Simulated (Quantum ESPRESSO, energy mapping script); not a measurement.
# FeBiO3 monolayer: energy mapping under PBE+U (4.95 eV), QE, GBRV

How strongly do the moments of FeBiO3 monolayer couple under PBE+U (4.95 eV), QE, GBRV? The plan is to run several orders and fit a Heisenberg model.

Method: PBE with U = 4.95 eV on Fe d, ortho-atomic projectors; plane waves, U on orthogonalised atomic orbitals unless named otherwise, collinear spin, no spin–orbit coupling, in Quantum ESPRESSO 7.5.

## 1. The structure

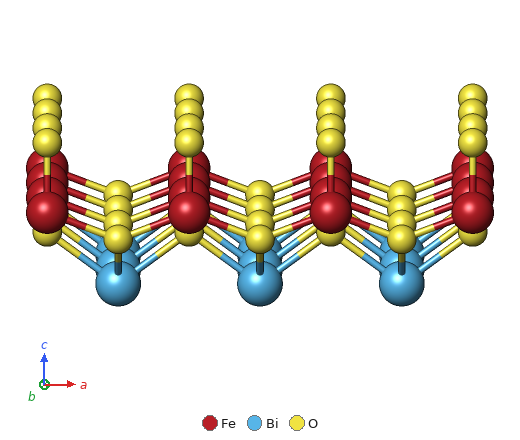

The cell as given, nearly edge on (iron red, bismuth blue, oxygen yellow). 3×3×1 cells are drawn. Some periodic images of atoms are drawn too.

The cell holds 5 atoms: 1 Fe, 1 Bi and 3 O. Cell: a = 3.751 Å, b = 3.751 Å, c = 18.941 Å, α = 90.0°, β = 90.0°, γ = 90.0°. It derives from FeBiO3. one layer cut from the bulk crystal, unrelaxed, 15 A of vacuum. Vacuum lies along c.

The cell comes from a database of computed structures, and need not be the one that the compound takes in experiment.

A Hubbard U penalises fractional filling of the shell. It raises the cost of virtual hops to the neighbours, so couplings that rest on such hops usually weaken. These runs use Quantum ESPRESSO.

## 2. Which atoms carry moments

One run in the crystal's own cell, under PBE with U = 3.6 eV on Fe d, ortho-atomic projectors, Quantum ESPRESSO with GBRV potentials, shows which elements keep a moment. Transition or f elements with 0.3 μB or more enter the spin model; moments induced on other atoms do not.

pw.in

```
&control
  calculation = 'scf'
  prefix = 'pw'
  outdir = './tmp/'
  pseudo_dir = './pseudo/'
  verbosity = 'low'
/
&system
  ibrav = 0
  nat = 5
  ntyp = 3
  ecutwfc = 45
  ecutrho = 360
  nbnd = 36
  occupations = 'smearing'
  smearing = 'fd'
  degauss = 0.00367493
  nspin = 2
  starting_magnetization(1) = 0.2500
/
&electrons
  conv_thr = 1.2e-08
  electron_maxstep = 120
  mixing_beta = 0.3
  mixing_mode = 'plain'
/
ATOMIC_SPECIES
  Fe 55.8450 Fe.upf
  Bi 208.9804 Bi.upf
  O 15.9990 O.upf
CELL_PARAMETERS angstrom
  3.75141500 0.00000000 0.00000000
  0.00000000 3.75141500 0.00000000
  0.00000000 0.00000000 18.94094400
ATOMIC_POSITIONS crystal
  Fe 0.00000000 0.00000000 0.50609500
  Bi 0.50000000 0.50000000 0.39596800
  O 0.00000000 0.00000000 0.60403200
  O 0.50000000 0.00000000 0.46854500
  O 0.00000000 0.50000000 0.46854500
K_POINTS automatic
  6 6 1 0 0 0
HUBBARD {ortho-atomic}
U Fe-3d 3.6
```

Command:

```sh
OMP_NUM_THREADS=1 mpirun -n 8 pw.x -nk 8 -in pw.in > pw.out
```

Log:

```text
Program PWSCF v.7.5 starts
[...]
unit-cell volume          =    1798.8230 (a.u.)^3
     number of atoms/cell      =            5
[...]
number of electrons       =        49.00
     number of Kohn-Sham states=           36
     kinetic-energy cutoff     =      45.0000  Ry
     charge density cutoff     =     360.0000  Ry
     scf convergence threshold =      1.2E-08
[...]
Exchange-correlation= SLA  PW   PBE  PBE
[...]
Hubbard projectors: ortho-atomic
     Hubbard parameters of DFT+U (Dudarev formulation) in eV:
[...]
atomic species   magnetization
[...]
8 Sym. Ops. (no inversion) found
[...]
number of k points=    10  Fermi-Dirac smearing, width (Ry)=  0.0037
[...]
Number of occupied Hubbard levels =    5.0000
     Atomic wfc used for Hubbard projectors are orthogonalized
[...]
iteration #  1     ecut=    45.00 Ry     beta= 0.30
[...]
Number of occupied Hubbard levels =    4.4353
[...]
total energy              =    -530.77460293 Ry
     estimated scf accuracy    <       4.10653022 Ry
     total magnetization       =     2.78 Bohr mag/cell
     absolute magnetization    =     4.87 Bohr mag/cell
     iteration #  2     ecut=    45.00 Ry     beta= 0.30
[...]
total energy              =    -530.53476153 Ry
     estimated scf accuracy    <      17.23122610 Ry
     total magnetization       =     1.59 Bohr mag/cell
     absolute magnetization    =     1.67 Bohr mag/cell
     iteration #  3     ecut=    45.00 Ry     beta= 0.30
[...]
total energy              =    -531.96437196 Ry
     estimated scf accuracy    <       1.49895892 Ry
     total magnetization       =     3.30 Bohr mag/cell
     absolute magnetization    =     4.66 Bohr mag/cell
[...]
total energy              =    -532.13571423 Ry
[...]
iteration # 17     ecut=    45.00 Ry     beta= 0.30
[...]
total energy              =    -532.13571433 Ry
     estimated scf accuracy    <       0.00000005 Ry
     total magnetization       =     3.76 Bohr mag/cell
     absolute magnetization    =     4.77 Bohr mag/cell
     iteration # 18     ecut=    45.00 Ry     beta= 0.30
[...]
Magnetic moment per site  (integrated on atomic sphere of radius R)
     atom   1 (R=0.204)  charge= 12.6872  magn=  3.5433
[...]
eigenvalues:
       0.975  0.978  0.980  0.980  0.994
     eigenvectors (columns):
      -1.000  0.000 -0.000  0.000  0.000
      -0.000 -0.000  0.244 -0.970  0.000
[...]
occupation matrix ns (before diag.):
[...]
SPIN  2
     eigenvalues:
[...]
eigenvectors (columns):
[...]
occupation matrix ns (before diag.):
[...]
0.000  0.000  0.000  0.194 -0.000
       0.000  0.000  0.000 -0.000  0.036
     Number of occupied Hubbard levels =    5.8563
 ------ SPIN UP ------------
          k = 0.0000 0.0000 0.0000 (  9165 PWs)   bands (ev):
   -92.6256 -58.7508 -58.7508 -58.3081 -25.7595 -25.6359 -25.6195 -25.6195
   -25.5871 -21.8823 -19.8463 -17.2048 -12.9038  -9.1746  -9.1746  -7.8727
    -7.8667  -7.8508  -6.3655  -6.3655  -5.3323  -4.2054  -4.2054  -3.8413
[...]
3.9419   4.9515   5.4717   6.3814
          k = 0.0000 0.1667 0.0000 (  9223 PWs)   bands (ev):
[...]
4.2493   5.2550   5.7536   6.6331
          k = 0.0000 0.3333 0.0000 (  9185 PWs)   bands (ev):
[...]
5.1662   5.8558   6.0750   6.6475
          k = 0.0000-0.5000 0.0000 (  9176 PWs)   bands (ev):
[...]
k = 0.1667-0.5000 0.0000 (  9128 PWs)   bands (ev):
[...]
k = 0.3333-0.5000 0.0000 (  9144 PWs)   bands (ev):
[...]
k =-0.5000-0.5000 0.0000 (  9180 PWs)   bands (ev):
[...]
------ SPIN DOWN ----------
[...]
k = 0.0000-0.5000 0.0000 (  9176 PWs)   bands (ev):
[...]
k = 0.1667 0.3333 0.0000 (  9172 PWs)   bands (ev):
[...]
k = 0.1667-0.5000 0.0000 (  9128 PWs)   bands (ev):
[...]
k = 0.3333 0.3333 0.0000 (  9171 PWs)   bands (ev):
[...]
k = 0.3333-0.5000 0.0000 (  9144 PWs)   bands (ev):
[...]
5.5863   6.9041   7.1354   7.5133
          k =-0.5000-0.5000 0.0000 (  9180 PWs)   bands (ev):
[...]
-6.8274  -5.6450  -3.8812  -3.4072  -2.9322  -2.9322  -1.0025  -1.0025
    -0.2075   0.1775   0.1792   0.1792   1.6500   2.2134   2.4405   5.8411
     5.8411   6.6778   7.1464   7.5808
     the Fermi energy is    -1.4519 ev
!    total energy              =    -532.13571438 Ry
     estimated scf accuracy    <       0.00000001 Ry
     smearing contrib. (-TS)   =      -0.00255316 Ry
     internal energy E=F+TS    =    -532.13316122 Ry
     The total energy is F=E-TS. E is the sum of the following terms:
     one-electron contribution =   -2368.00726691 Ry
     hartree contribution      =    1190.12989584 Ry
     xc contribution           =    -115.40998358 Ry
     ewald contribution        =     761.04557485 Ry
     Hubbard energy            =       0.10861859 Ry
     total magnetization       =     3.76 Bohr mag/cell
     absolute magnetization    =     4.77 Bohr mag/cell
     convergence has been achieved in  18 iterations
=------------------------------------------------------------------------------=
   JOB DONE.
=------------------------------------------------------------------------------=
```

Wall time 41 s (8 MPI ranks of Arm Neoverse V2, shared host); peak memory 2.2 GiB.

Spin moment in the sphere by atom:

```
atom  spin moment in the sphere (μB)
 Fe1                            3.54
 Bi2                           -0.03
  O3                           -0.06
  O4                            0.04
  O5                            0.04
```

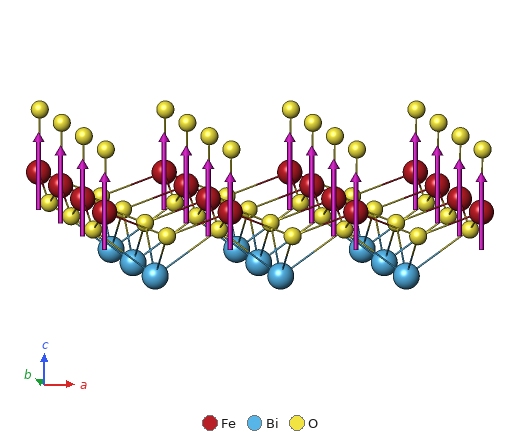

Spin moment in the sphere as arrows, the longest 3.54 μB. Up and down stand for the sign. Arrows give size and sign along the axis of quantisation, drawn up and down the page. 3×3×1 cells are drawn. Some periodic images of atoms are drawn too.

The run ends ferromagnetic; Fe carries the moments.

## 3. Order 1: parallel, cell A of 10 atoms

Each cell gets its own parallel run on the same mesh, so that most of the mesh error cancels in the differences.

The potential files are GBRV's for PBE; pw.x takes the functional from them.

pw.in

```
&control
  calculation = 'scf'
  prefix = 'pw'
  outdir = './tmp/'
  pseudo_dir = './pseudo/'
  verbosity = 'low'
/
&system
  ibrav = 0
  nat = 10
  ntyp = 3
  ecutwfc = 45
  ecutrho = 360
  nbnd = 68
  occupations = 'smearing'
  smearing = 'fd'
  degauss = 0.00367493
  nspin = 2
  starting_magnetization(1) = 0.2500
/
&electrons
  conv_thr = 2.5e-08
  electron_maxstep = 120
  mixing_beta = 0.3
  mixing_mode = 'plain'
/
ATOMIC_SPECIES
  Fe 55.8450 Fe.upf
  Bi 208.9804 Bi.upf
  O 15.9990 O.upf
CELL_PARAMETERS angstrom
  3.75141500 0.00000000 0.00000000
  0.00000000 7.50283000 0.00000000
  0.00000000 0.00000000 18.94094400
ATOMIC_POSITIONS crystal
  Fe 0.00000000 0.00000000 0.50609500
  Fe 0.00000000 0.50000000 0.50609500
  Bi 0.50000000 0.25000000 0.39596800
  Bi 0.50000000 0.75000000 0.39596800
  O 0.00000000 0.00000000 0.60403200
  O 0.00000000 0.50000000 0.60403200
  O 0.50000000 0.00000000 0.46854500
  O 0.50000000 0.50000000 0.46854500
  O 0.00000000 0.25000000 0.46854500
  O 0.00000000 0.75000000 0.46854500
K_POINTS automatic
  9 5 1 0 0 0
HUBBARD {ortho-atomic}
U Fe-3d 4.95
```

Log:

```text
[banner, memory and clock lines left out]
Program PWSCF v.7.5 starts
[...]
unit-cell volume          =    3597.6461 (a.u.)^3
     number of atoms/cell      =           10
[...]
number of electrons       =        98.00
     number of Kohn-Sham states=           68
     kinetic-energy cutoff     =      45.0000  Ry
     charge density cutoff     =     360.0000  Ry
     scf convergence threshold =      2.5E-08
[...]
Exchange-correlation= SLA  PW   PBE  PBE
[...]
Hubbard projectors: ortho-atomic
     Hubbard parameters of DFT+U (Dudarev formulation) in eV:
[...]
atomic species   magnetization
[...]
4 Sym. Ops. (no inversion) found
[...]
number of k points=    15  Fermi-Dirac smearing, width (Ry)=  0.0037
[...]
Number of occupied Hubbard levels =   10.0000
     Atomic wfc used for Hubbard projectors are orthogonalized
[...]
iteration #  1     ecut=    45.00 Ry     beta= 0.30
[...]
Number of occupied Hubbard levels =    9.2477
[...]
total energy              =   -1061.88175984 Ry
     estimated scf accuracy    <       7.30597092 Ry
     total magnetization       =     5.75 Bohr mag/cell
     absolute magnetization    =    10.63 Bohr mag/cell
     iteration #  2     ecut=    45.00 Ry     beta= 0.30
[...]
total energy              =   -1061.81933050 Ry
     estimated scf accuracy    <      23.13349791 Ry
     total magnetization       =     4.90 Bohr mag/cell
     absolute magnetization    =     5.25 Bohr mag/cell
     iteration #  3     ecut=    45.00 Ry     beta= 0.30
[...]
total energy              =   -1063.98549556 Ry
     estimated scf accuracy    <       1.30694695 Ry
     total magnetization       =     7.13 Bohr mag/cell
     absolute magnetization    =     9.87 Bohr mag/cell
     iteration #  4     ecut=    45.00 Ry     beta= 0.30
[...]
total energy              =   -1064.09059086 Ry
     estimated scf accuracy    <       2.70989136 Ry
     total magnetization       =    10.00 Bohr mag/cell
     absolute magnetization    =    10.00 Bohr mag/cell
     iteration #  5     ecut=    45.00 Ry     beta= 0.30
[...]
total energy              =   -1064.16198771 Ry
     estimated scf accuracy    <       0.15463812 Ry
     total magnetization       =     7.96 Bohr mag/cell
     absolute magnetization    =     9.44 Bohr mag/cell
     iteration #  6     ecut=    45.00 Ry     beta= 0.30
[...]
total energy              =   -1064.18267802 Ry
     estimated scf accuracy    <       0.04947601 Ry
     total magnetization       =     7.93 Bohr mag/cell
     absolute magnetization    =     9.41 Bohr mag/cell
     iteration #  7     ecut=    45.00 Ry     beta= 0.30
[...]
total energy              =   -1064.17590395 Ry
     estimated scf accuracy    <       0.88206642 Ry
     total magnetization       =     7.16 Bohr mag/cell
     absolute magnetization    =    10.22 Bohr mag/cell
     iteration #  8     ecut=    45.00 Ry     beta= 0.30
[...]
total energy              =   -1064.17903414 Ry
     estimated scf accuracy    <       0.12728780 Ry
     total magnetization       =     7.25 Bohr mag/cell
     absolute magnetization    =     9.81 Bohr mag/cell
     iteration #  9     ecut=    45.00 Ry     beta= 0.30
[...]
total energy              =   -1064.18283785 Ry
     estimated scf accuracy    <       0.23945490 Ry
     total magnetization       =     8.38 Bohr mag/cell
     absolute magnetization    =     9.44 Bohr mag/cell
     iteration # 10     ecut=    45.00 Ry     beta= 0.30
[...]
total energy              =   -1064.19252920 Ry
     estimated scf accuracy    <       0.02017093 Ry
     total magnetization       =     7.34 Bohr mag/cell
     absolute magnetization    =     9.87 Bohr mag/cell
[...]
iteration # 30     ecut=    45.00 Ry     beta= 0.30
[...]
total energy              =   -1064.19347365 Ry
[...]
absolute magnetization    =    10.01 Bohr mag/cell
     iteration # 31     ecut=    45.00 Ry     beta= 0.30
[...]
total energy              =   -1064.19347398 Ry
     estimated scf accuracy    <       0.00000004 Ry
     total magnetization       =     7.38 Bohr mag/cell
     absolute magnetization    =    10.01 Bohr mag/cell
     iteration # 32     ecut=    45.00 Ry     beta= 0.30
[...]
total energy              =   -1064.19347399 Ry
     estimated scf accuracy    <       0.00000004 Ry
     total magnetization       =     7.38 Bohr mag/cell
     absolute magnetization    =    10.01 Bohr mag/cell
     iteration # 33     ecut=    45.00 Ry     beta= 0.30
[...]
total energy              =   -1064.19347400 Ry
     estimated scf accuracy    <       0.00000003 Ry
     total magnetization       =     7.38 Bohr mag/cell
     absolute magnetization    =    10.01 Bohr mag/cell
     iteration # 34     ecut=    45.00 Ry     beta= 0.30
[...]
total energy              =   -1064.19347397 Ry
     estimated scf accuracy    <       0.00000003 Ry
     total magnetization       =     7.38 Bohr mag/cell
[...]
!    total energy              =   -1064.19347383 Ry
     estimated scf accuracy    <       0.00000001 Ry
[...]
one-electron contribution =   -4734.96236353 Ry
     hartree contribution      =    2379.26232216 Ry
     xc contribution           =    -230.85074248 Ry
     ewald contribution        =    1522.09114970 Ry
     Hubbard energy            =       0.27091088 Ry
     total magnetization       =     7.38 Bohr mag/cell
     absolute magnetization    =    10.01 Bohr mag/cell
     convergence has been achieved in  37 iterations
[...]
```

Wall time 6 min (8 MPI ranks); peak memory 4.7 GiB.

Spin moment in the sphere by atom:

```csv
atom,spin moment in the sphere (μB)
Fe1,3.65
Fe2,3.65
Bi3,-0.04
Bi4,-0.04
O5,-0.16
O6,-0.16
O7,0.03
O8,0.03
O9,0.03
O10,0.03
```

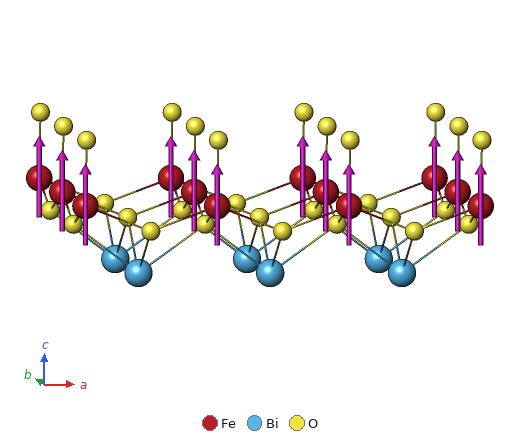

Spin moment in the sphere as arrows, the longest 3.65 μB. Up and down stand for the sign. Arrows give size and sign along the axis of quantisation, drawn up and down the page. 3×1×1 cells are drawn. Some periodic images of atoms are drawn too.

The run ends ferromagnetic.

[end of part 1 of 2]

[Logs and program files are shortened in this print: banners, set-up blocks, solver, clock and traceback lines can be left out without a mark of their own.]

[Logs are printed without paths, hosts, clocks, repeated set-up lines and the standing remarks that a program may print on its own settings, such as how far it seeks lower states.]

[Hosts, paths, dates, database ids (printed as entryN), source tags and the programs' standing remarks are cut or masked in the printed files.]

[Where a cell is said to come from a database of computed structures, the database is the Materials Project.]
